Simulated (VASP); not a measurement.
# MnS: convergence with the PAW data sets and smearing

Aim: find what the PAW data sets and smearing change for MnS, and what they cost. The series runs use LDA. The PAW data sets tried: minimal 64: Mn S; recommended 64: Mn_pv S; recommended 54: Mn_pv S; semicore 64: Mn_sv S; gw 64: Mn_sv_GW S_GW; hard 64: Mn_pv S_h. The smearing tried: ISMEAR = -1, SIGMA = 0.01; ISMEAR = -1, SIGMA = 0.05; ISMEAR = -1, SIGMA = 0.1; ISMEAR = -1, SIGMA = 0.2; ISMEAR = -1, SIGMA = 0.5; ISMEAR = 2, SIGMA = 0.01; ISMEAR = 2, SIGMA = 0.05; ISMEAR = 2, SIGMA = 0.1; ISMEAR = 2, SIGMA = 0.2; ISMEAR = 2, SIGMA = 0.5; ISMEAR = -5. The start is a computed cell from the Materials Project.

Method: LDA, spin-polarised from a ferromagnetic start (one magnetic atom a cell); plane waves and PAW (Mn, S), in the first sound run; inputs show where later runs differ, in VASP 6.6.1.

### Step 1. The structure

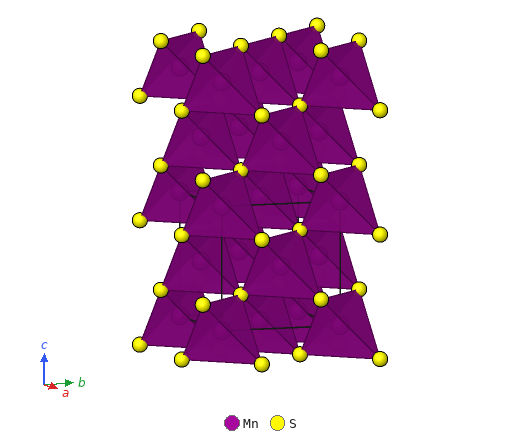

Start, viewed slightly off an axis; manganese purple, sulfur yellow. 1×1×2 cells are drawn. This picture shows the conventional cell, with its axes. Some periodic images of atoms are drawn too.

Coordinates:

```
Mn S
1.0
     0.00000    2.47346    2.47346
     2.47346    0.00000    2.47346
     2.47346    2.47346    0.00000
Mn S
1 1
Direct
  0.00000 0.00000 0.00000
  0.25000 0.25000 0.25000
```

### Step 2. PAW data sets: minimal 64: Mn S

Data sets differ in which electrons are valence and how hard the partial waves are. LDA, the lowest rung, knows the local density alone.

Input file INCAR:

```
SYSTEM = MnS
PREC = Accurate
ENCUT = 400
EDIFF = 1E-06
NELM = 100
ISMEAR = -1
SIGMA = 0.05
LREAL = .FALSE.
ALGO = Normal
GGA = CA
NBANDS = 13
ISPIN = 2
MAGMOM = 4 0
LMAXMIX = 4
LORBIT = 11
LWAVE = .FALSE.
LCHARG = .FALSE.
KPAR = 2
ISIF = 2
```

Input file POSCAR:

```
MnS
1.0
    0.0000000000      2.4734634191      2.4734634191
    2.4734634191      0.0000000000      2.4734634191
    2.4734634191      2.4734634191      0.0000000000
Mn S
1 1
Direct
    0.0000000000      0.0000000000      0.0000000000
    0.2500000000      0.2500000000      0.2500000000
```

Input file KPOINTS:

```
Automatic mesh
0
Gamma
7 7 7
0 0 0
```

The projector-augmented-wave data sets are Mn and S (PBE family, release 64).

Command:

```bash
$ mpirun -np 2 vasp_std
```

The log of the run:

```text
[banner, memory and clock lines left out]
running    2 mpi-ranks, on    1 nodes
 distrk:  each k-point on    1 cores,    2 groups
 distr:  one band on    1 cores,    1 groups

 POSCAR found type information on POSCAR MnS
 POSCAR found :  2 types and       2 ions
|                                                                             |
|               ----> ADVICE to this user running VASP <----                  |
|                                                                             |
|     You enforced a specific xc type in the INCAR file but a different       |
|     [... a line on the potential file left out ...]
|     I HOPE YOU KNOW WHAT YOU ARE DOING!                                     |
|                                                                             |

 LDA part: xc-table for (Slater(with rela. corr.)+CA(PZ))
 , standard interpolation
 POSCAR, INCAR and KPOINTS ok, starting setup
 FFT: planning ... GRIDC
 FFT: planning ... GRID_SOFT
 FFT: planning ... GRID
 WAVECAR not read
 entering main loop
       N       E                     dE             d eps       ncg     rms          rms(c)
DAV:   1     0.618364571866E+02    0.61836E+02   -0.49997E+03  1080   0.827E+02
DAV:   2    -0.111922051245E+02   -0.73029E+02   -0.65851E+02  1060   0.197E+02
DAV:   3    -0.162672914988E+02   -0.50751E+01   -0.49185E+01  1406   0.616E+01
DAV:   4    -0.164259043344E+02   -0.15861E+00   -0.15836E+00  1184   0.107E+01
DAV:   5    -0.164319572541E+02   -0.60529E-02   -0.60512E-02  1498   0.209E+00    0.167E+01
DAV:   6    -0.164236566693E+02    0.83006E-02   -0.15077E+01  1425   0.728E+01    0.109E+01
DAV:   7    -0.154728613605E+02    0.95080E+00   -0.77902E+00  1403   0.519E+01    0.558E+00
DAV:   8    -0.155002795852E+02   -0.27418E-01   -0.33260E-01  1415   0.752E+00    0.258E+00
DAV:   9    -0.155240158201E+02   -0.23736E-01   -0.47554E-02  1610   0.265E+00    0.889E-01
DAV:  10    -0.155232358357E+02    0.77998E-03   -0.22113E-02  1516   0.190E+00    0.332E-01
DAV:  11    -0.155230734238E+02    0.16241E-03   -0.21962E-03  1451   0.593E-01    0.173E-01
DAV:  12    -0.155230697703E+02    0.36535E-05   -0.82256E-05  1554   0.972E-02    0.653E-02
DAV:  13    -0.155230791574E+02   -0.93871E-05   -0.87633E-06  1352   0.382E-02    0.246E-02
DAV:  14    -0.155230813496E+02   -0.21921E-05   -0.44271E-06   837   0.264E-02    0.138E-02
DAV:  15    -0.155230820273E+02   -0.67774E-06   -0.11387E-06   612   0.125E-02
   1 F= -.15523082E+02 E0= -.15511822E+02  d E =-.225196E-01  mag=     0.1657
```

The job ended after 4 s (2 MPI ranks of AMD EPYC 9R45, shared host; peak memory 0.2 GiB).

The logs omit lines about the potential files and the build; timing stands in the text.

From OUTCAR (step 2):

```text
ion  position               nearest neighbor table
   1  0.000  0.000  0.000-   2 2.14   2 2.14   2 2.14   2 2.14
   2  0.250  0.250  0.250-   1 2.14   1 2.14   1 2.14   1 2.14

  LATTYP: Found a face centered cubic cell.
 ALAT       =     4.9469268382

 Subroutine GETGRP returns: Found 24 space group operations
 (whereof 24 operations were pure point group operations)

The static configuration has the point symmetry T_d .

 Found     20 irreducible k-points:

   k-points           NKPTS =     20   k-points in BZ     NKDIM =     20   number of bands    NBANDS=     13

   dimension x,y,z NGX =    24 NGY =   24 NGZ =   24
   dimension x,y,z NGXF=    48 NGYF=   48 NGZF=   48

   ENCUT  =  400.0 eV  29.40 Ry    5.42 a.u.   5.70  5.70  5.70*2*pi/ulx,y,z

   NELECT =      13.0000    total number of electrons

 k-points in reciprocal lattice and weights: Automatic mesh
   0.00000000  0.00000000  0.00000000       0.003
   0.14285714  0.00000000  0.00000000       0.023
   0.28571429  0.00000000  0.00000000       0.023
   0.42857143  0.00000000  0.00000000       0.023
   0.14285714  0.14285714  0.00000000       0.017
   0.28571429  0.14285714  0.00000000       0.070
   0.42857143  0.14285714  0.00000000       0.070
  -0.42857143  0.14285714  0.00000000       0.070
  -0.28571429  0.14285714  0.00000000       0.070
[...]
-0.42857143  0.42857143  0.14285714       0.070
  -0.28571429  0.42857143  0.14285714       0.070

 average (electrostatic) potential at core
       1 -42.9072       2 -86.4631

 E-fermi :   5.9162

 spin component 1
 k-point     1 :       0.0000    0.0000    0.0000
  band No.  band energies     occupation
    ...
      2       1.2070      1.00000
      3       1.2070      1.00000
      4       1.2070      1.00000
      5       5.1230      1.00000
      6       5.1230      1.00000
      7       9.5804      0.00000
      8       9.5804      0.00000
      9       9.5804      0.00000
     10       9.6449      0.00000
     11      13.8407      0.00000
    ...

 k-point     2 :       0.1429    0.0000    0.0000
  band No.  band energies     occupation
    ...
      2       0.8156      1.00000
      3       1.2780      1.00000
      4       1.2780      1.00000
      5       5.0726      1.00000
      6       5.0726      1.00000
      7       8.3844      0.00000
      8       9.2988      0.00000
      9       9.2988      0.00000
     10      10.6103      0.00000
     11      13.7850      0.00000
    ...

 k-point     3 :       0.2857    0.0000    0.0000
  band No.  band energies     occupation
    ...
      2       0.0081      1.00000
      3       1.4154      1.00000
      4       1.4154      1.00000
      5       5.0931      1.00000
      6       5.0931      1.00000
      7       6.7507      0.00000
      8       8.6155      0.00000
      9       8.6155      0.00000
     10      11.4420      0.00000
     11      14.3018      0.00000
    ...

 k-point     4 :       0.4286    0.0000    0.0000
  band No.  band energies     occupation
    ...
      3       1.4960      1.00000
      4       1.4960      1.00000
      5       5.3095      0.99999
      6       5.3095      0.99999
      7       5.6609      0.99397
      8       7.9270      0.00000
      9       7.9270      0.00000
     10      11.3981      0.00000
     11      14.6098      0.00000
     12      14.6098      0.00000
    ...

 k-point     5 :       0.1429    0.1429    0.0000
  band No.  band energies     occupation
    ...
      2       0.7380      1.00000
      3       1.2925      1.00000
      4       1.2925      1.00000
      5       4.8416      1.00000
      6       5.2402      1.00000
      7       8.7534      0.00000
      8       8.7534      0.00000
      9       8.9003      0.00000
     10      10.8725      0.00000
     11      13.2224      0.00000
    ...

 k-point     6 :       0.2857    0.1429    0.0000
  band No.  band energies     occupation
    ...
      2       0.1748      1.00000
      3       1.3656      1.00000
      4       1.4178      1.00000
      5       4.6905      1.00000
      6       5.3353      0.99999
      7       7.2090      0.00000
      8       8.0484      0.00000
      9       8.6140      0.00000
     10      11.7307      0.00000
     11      13.5342      0.00000
    ...

  Total       -0.9844576     -0.9844576     -0.9844576     -0.0000000     -0.0000000      0.0000000
  in kB      -52.1148064    -52.1148064    -52.1148064     -0.0000000     -0.0000000      0.0000000
  external PRESSURE =     -52.1148064 kB  Pullay stress =       0.0000000 kB

  energy-cutoff  :      400.00
  volume of cell :       30.27
      direct lattice vectors                 reciprocal lattice vectors
     0.000000000  2.473463419  2.473463419    -0.202145702  0.202145702  0.202145702
     2.473463419  0.000000000  2.473463419     0.202145702 -0.202145702  0.202145702
     2.473463419  2.473463419  0.000000000     0.202145702  0.202145702 -0.202145702

 POSITION                                       TOTAL-FORCE (eV/Angst)
 -----------------------------------------------------------------------------------
      0.00000      0.00000      0.00000        -0.000000     -0.000000     -0.000000
      1.23673      1.23673      1.23673         0.000000      0.000000      0.000000
 -----------------------------------------------------------------------------------
    total drift:                                0.000000      0.000000      0.000000

  FREE ENERGIE OF THE ION-ELECTRON SYSTEM (eV)
  ---------------------------------------------------
  free  energy   TOTEN  =       -15.5230820273 eV

  energy  without entropy=      -15.5005623784  energy(sigma->0) =      -15.51182220

 total charge
# of ion       s       p       d       tot
------------------------------------------
    1        0.359   0.385   5.372   6.116
    2        1.313   2.390   0.000   3.703
--------------------------------------------------
tot          1.672   2.775   5.372   9.819

 magnetization (x)
# of ion       s       p       d       tot
------------------------------------------
    1        0.005   0.002   0.152   0.159
    2       -0.000  -0.004   0.000  -0.004
--------------------------------------------------
tot          0.004  -0.002   0.152   0.155

[... 6 further parts left out ...]
```

The cell holds one magnetic atom, so no antiferromagnetic order fits into it. The k-mesh is coarse for a metal. The PAW data sets were made with PBE, though LDA sets exist; this is a small mismatch. The data set Mn keeps the semicore shell frozen, which is cheaper and a little less accurate.

This step gave:

| Property | Result |
| --- | --- |
| SCF cycles | 15 |
| electrons | 13 |
| bands | 13 |
| irreducible k-points | 20 |
| symmetry operations | 24 |
| free energy (TOTEN) | -15.52 eV |
| energy at zero smearing | -15.51 eV |
| Fermi energy | 5.916 eV |
| pressure | -5.211 GPa |
| moment of the cell, from the last line of the log | 0.1657 μB |
| metallic | yes |

Spin moment in the PAW sphere by atom:

| atom | spin moment in the PAW sphere (μB) |
| --- | --- |
| Mn1 | 0.159 |
| S2 | -0.004 |

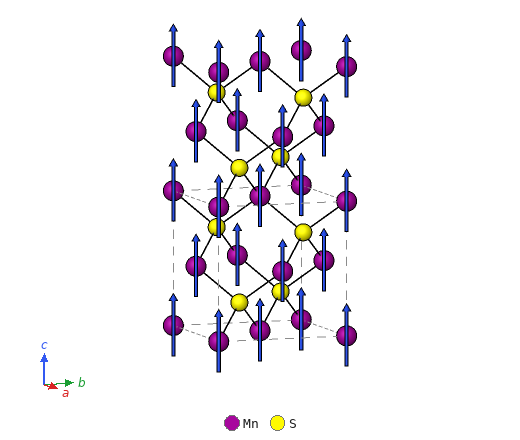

Spin moment in the PAW sphere as arrows, the longest 0.159 μB. Up and down stand for the sign. Arrows give size and sign along the axis of quantisation, drawn up and down the page. Bonds to atoms that aren't drawn are left out. 1×1×2 conventional cells are drawn. Some periodic images of atoms are drawn too.

The series starts at -7.7559 eV an atom and -5.21 GPa, after 15 cycles in 4 s.

### Step 3. PAW data sets: recommended 64: Mn pv S

This step: LDA, spin-polarised from a ferromagnetic start (one magnetic atom a cell); plane waves and PAW (Mn_pv, S) (VASP 6.6.1).

Edit INCAR of step 2 so:

```diff
@@ -10,3 +10,3 @@
 GGA = CA
-NBANDS = 13
+NBANDS = 16
 ISPIN = 2
```

POSCAR is that of step 2.

KPOINTS is that of step 2.

Potentials, in the order of the species: Mn_pv and S (PBE family, release 64).

Command:

```bash
$ mpirun -np 2 vasp_std
```

The log of the run:

```text
[banner, memory and clock lines left out]
running    2 mpi-ranks, on    1 nodes
[...]
[... a notice as in an earlier step ...]

 LDA part: xc-table for (Slater(with rela. corr.)+CA(PZ))
 , standard interpolation
 POSCAR, INCAR and KPOINTS ok, starting setup
[...]
entering main loop
       N       E                     dE             d eps       ncg     rms          rms(c)
DAV:   1     0.129532831910E+03    0.12953E+03   -0.94158E+03  1312   0.106E+03
DAV:   2    -0.110280579313E+02   -0.14056E+03   -0.13540E+03  1504   0.306E+02
DAV:   3    -0.162641849603E+02   -0.52361E+01   -0.52136E+01  1528   0.668E+01
DAV:   4    -0.163230053993E+02   -0.58820E-01   -0.58812E-01  1520   0.733E+00
[...]
DAV:  14    -0.155569462285E+02   -0.54503E-05   -0.15562E-05  1160   0.367E-02    0.144E-02
DAV:  15    -0.155569477781E+02   -0.15496E-05   -0.31485E-06  1224   0.149E-02    0.662E-03
DAV:  16    -0.155569485991E+02   -0.82096E-06   -0.18206E-06   776   0.929E-03
   1 F= -.15556949E+02 E0= -.15545662E+02  d E =-.225739E-01  mag=     0.1621
```

Wall time 4.4 s (2 MPI ranks); peak memory 0.21 GiB.

Parts of OUTCAR (step 3):

```text
  Total       -1.2399976     -1.2399976     -1.2399976     -0.0000000      0.0000000      0.0000000
  in kB      -65.6424749    -65.6424749    -65.6424749     -0.0000000      0.0000000      0.0000000
  external PRESSURE =     -65.6424749 kB  Pullay stress =       0.0000000 kB

  FREE ENERGIE OF THE ION-ELECTRON SYSTEM (eV)
  ---------------------------------------------------
  free  energy   TOTEN  =       -15.5569485991 eV

  energy  without entropy=      -15.5343747076  energy(sigma->0) =      -15.54566165

 magnetization (x)
# of ion       s       p       d       tot
------------------------------------------
    1        0.005   0.002   0.149   0.156
    2       -0.000  -0.004   0.000  -0.004
--------------------------------------------------
tot          0.004  -0.002   0.149   0.152

[... 2 parts as in an earlier step ...]

[... 2 further parts left out ...]
[key lines of the parts left out:]
E-fermi :   7.1222
```

With 19 valence electrons the pressure is -6.56 GPa, -1.35 GPa from the first of the series, after 16 cycles in 4.4 s.

### Step 4. PAW data sets: recommended 54: Mn pv S

INCAR is that of step 3.

POSCAR is that of step 3.

KPOINTS is that of step 3.

Potentials, in the order of the species: Mn_pv and S (PBE family, release 54).

Command:

```bash
$ mpirun -np 2 vasp_std
```

The log of the run:

```text
[... set-up lines as in an earlier step ...]
 entering main loop
       N       E                     dE             d eps       ncg     rms          rms(c)
[... 16 cycles as in an earlier step ...]
   1 F= -.15556949E+02 E0= -.15545662E+02  d E =-.225739E-01  mag=     0.1621
```

Run time: 4.4 s. Hardware: 2 MPI ranks; peak memory 0.21 GiB.

Parts of OUTCAR (step 4):

```text
[... 7 parts as in an earlier step ...]

[... 1 further part left out ...]
[key lines of the parts left out:]
E-fermi :   7.1222
```

With 19 valence electrons the pressure is -6.56 GPa, -1.35 GPa from the first of the series, after 16 cycles in 4.4 s.

### Step 5. PAW data sets: semicore 64: Mn sv S

This step: LDA, spin-polarised from a ferromagnetic start (one magnetic atom a cell); plane waves and PAW (Mn_sv, S) (VASP 6.6.1).

Edit INCAR of step 4 so:

```diff
@@ -2,3 +2,3 @@
 PREC = Accurate
-ENCUT = 400
+ENCUT = 510
 EDIFF = 1E-06
@@ -10,3 +10,3 @@
 GGA = CA
-NBANDS = 16
+NBANDS = 17
 ISPIN = 2
```

POSCAR is that of step 4.

KPOINTS is that of step 4.

Potentials, in the order of the species: Mn_sv and S (PBE family, release 64).

Command:

```bash
$ mpirun -np 2 vasp_std
```

The log of the run:

```text
[... set-up lines as in an earlier step ...]
 entering main loop
       N       E                     dE             d eps       ncg     rms          rms(c)
DAV:   1     0.225443540150E+03    0.22544E+03   -0.11055E+04  1551   0.143E+03
DAV:   2    -0.144595940273E+01   -0.22689E+03   -0.21926E+03  1365   0.467E+02
DAV:   3    -0.152766092117E+02   -0.13831E+02   -0.13641E+02  1990   0.128E+02
DAV:   4    -0.162963109981E+02   -0.10197E+01   -0.10159E+01  2257   0.292E+01
[...]
DAV:  18    -0.156628021428E+02   -0.26783E-05   -0.19303E-06   976   0.140E-02    0.152E-02
DAV:  19    -0.156628072555E+02   -0.51126E-05   -0.33513E-05  1840   0.636E-02    0.632E-03
DAV:  20    -0.156628072683E+02   -0.12807E-07   -0.25278E-06  1250   0.158E-02
   1 F= -.15662807E+02 E0= -.15651546E+02  d E =-.225231E-01  mag=     0.1659
```

The job ended after 10 s (2 MPI ranks; peak memory 0.25 GiB).

From OUTCAR (step 5):

```text
  Total       -1.3641796     -1.3641796     -1.3641796      0.0000000      0.0000000      0.0000000
  in kB      -72.2163734    -72.2163734    -72.2163734      0.0000000      0.0000000      0.0000000
  external PRESSURE =     -72.2163734 kB  Pullay stress =       0.0000000 kB

 POSITION                                       TOTAL-FORCE (eV/Angst)
 -----------------------------------------------------------------------------------
      0.00000      0.00000      0.00000        -0.000000      0.000000     -0.000000
      1.23673      1.23673      1.23673         0.000000     -0.000000      0.000000
 -----------------------------------------------------------------------------------
    total drift:                                0.000001      0.000001      0.000001

  FREE ENERGIE OF THE ION-ELECTRON SYSTEM (eV)
  ---------------------------------------------------
  free  energy   TOTEN  =       -15.6628072683 eV

  energy  without entropy=      -15.6402841519  energy(sigma->0) =      -15.65154571

 magnetization (x)
# of ion       s       p       d       tot
------------------------------------------
    1        0.003   0.001   0.147   0.151
    2       -0.000  -0.004   0.000  -0.004
--------------------------------------------------
tot          0.003  -0.003   0.147   0.146

[... 3 further parts left out ...]
[key lines of the parts left out:]
E-fermi :   8.3711
```

With 21 valence electrons the pressure is -7.22 GPa, -2.01 GPa from the first of the series, after 20 cycles in 10 s.

### Step 6. PAW data sets: GW 64: Mn sv GW S GW

This step: LDA, spin-polarised from a ferromagnetic start (one magnetic atom a cell); plane waves and PAW (Mn_sv_GW, S_GW) (VASP 6.6.1).

Edit INCAR of step 5 so:

```diff
@@ -2,3 +2,3 @@
 PREC = Accurate
-ENCUT = 510
+ENCUT = 500
 EDIFF = 1E-06
```

POSCAR is that of step 5.

KPOINTS is that of step 5.

The projector-augmented-wave data sets are Mn_sv_GW and S_GW (PBE family, release 64).

Command:

```bash
$ mpirun -np 2 vasp_std
```

The log of the run:

```text
[... set-up lines as in an earlier step ...]
 entering main loop
       N       E                     dE             d eps       ncg     rms          rms(c)
DAV:   1     0.131929703148E+03    0.13193E+03   -0.11691E+04  2001   0.176E+03
DAV:   2    -0.133316543296E+02   -0.14526E+03   -0.14019E+03  2016   0.560E+02
DAV:   3    -0.203987843170E+02   -0.70671E+01   -0.67708E+01  2214   0.163E+02
DAV:   4    -0.206460496369E+02   -0.24727E+00   -0.24449E+00  2308   0.213E+01
[...]
DAV:  15    -0.172580150092E+02   -0.33160E-05   -0.71725E-06  1378   0.698E-02    0.140E-02
DAV:  16    -0.172580177725E+02   -0.27632E-05   -0.70059E-06  1490   0.626E-02    0.621E-03
DAV:  17    -0.172580182049E+02   -0.43248E-06   -0.18993E-06   935   0.310E-02
   1 F= -.17258018E+02 E0= -.17246728E+02  d E =-.225805E-01  mag=     0.1733
```

Run time: 10 s. Hardware: 2 MPI ranks; peak memory 0.28 GiB; 20 s of CPU time.

From OUTCAR (step 6):

```text
  Total       -1.3490096     -1.3490096     -1.3490096      0.0000000      0.0000000      0.0000000
  in kB      -71.4133081    -71.4133081    -71.4133081      0.0000000      0.0000000      0.0000000
  external PRESSURE =     -71.4133081 kB  Pullay stress =       0.0000000 kB

 POSITION                                       TOTAL-FORCE (eV/Angst)
 -----------------------------------------------------------------------------------
      0.00000      0.00000      0.00000         0.000000      0.000000     -0.000000
      1.23673      1.23673      1.23673        -0.000000     -0.000000      0.000000
 -----------------------------------------------------------------------------------
    total drift:                                0.000001      0.000001      0.000001

  FREE ENERGIE OF THE ION-ELECTRON SYSTEM (eV)
  ---------------------------------------------------
  free  energy   TOTEN  =       -17.2580182049 eV

  energy  without entropy=      -17.2354376851  energy(sigma->0) =      -17.24672795

 magnetization (x)
# of ion       s       p       d       f       tot
--------------------------------------------------
    1        0.003   0.002   0.151   0.000   0.156
    2       -0.001  -0.004   0.002   0.000  -0.002
--------------------------------------------------
tot          0.002  -0.002   0.153   0.000   0.154

[... 1 part as in an earlier step ...]

[... 2 further parts left out ...]
[key lines of the parts left out:]
E-fermi :   7.2191
```

With 21 valence electrons the pressure is -7.14 GPa, -1.93 GPa from the first of the series, after 17 cycles in 10 s.

(Continued in part 2 of 3.)

[Lines on the potential files, build, host, timing and source positions are cut from VASP's logs without a mark.]

[Logs are printed without paths, hosts, clocks, repeated set-up lines and the standing remarks that a program may print on its own settings, such as how far it seeks lower states.]

[Hosts, paths, dates, database ids (printed as entryN), source tags and the programs' standing remarks are cut or masked in the printed files.]

[A measured line is paired with the nearest computed mode of its activity, which favours agreement.]

[In band tables of VASP the shares of atoms and orbitals are scaled to a sum of 1 inside the atoms' spheres.]
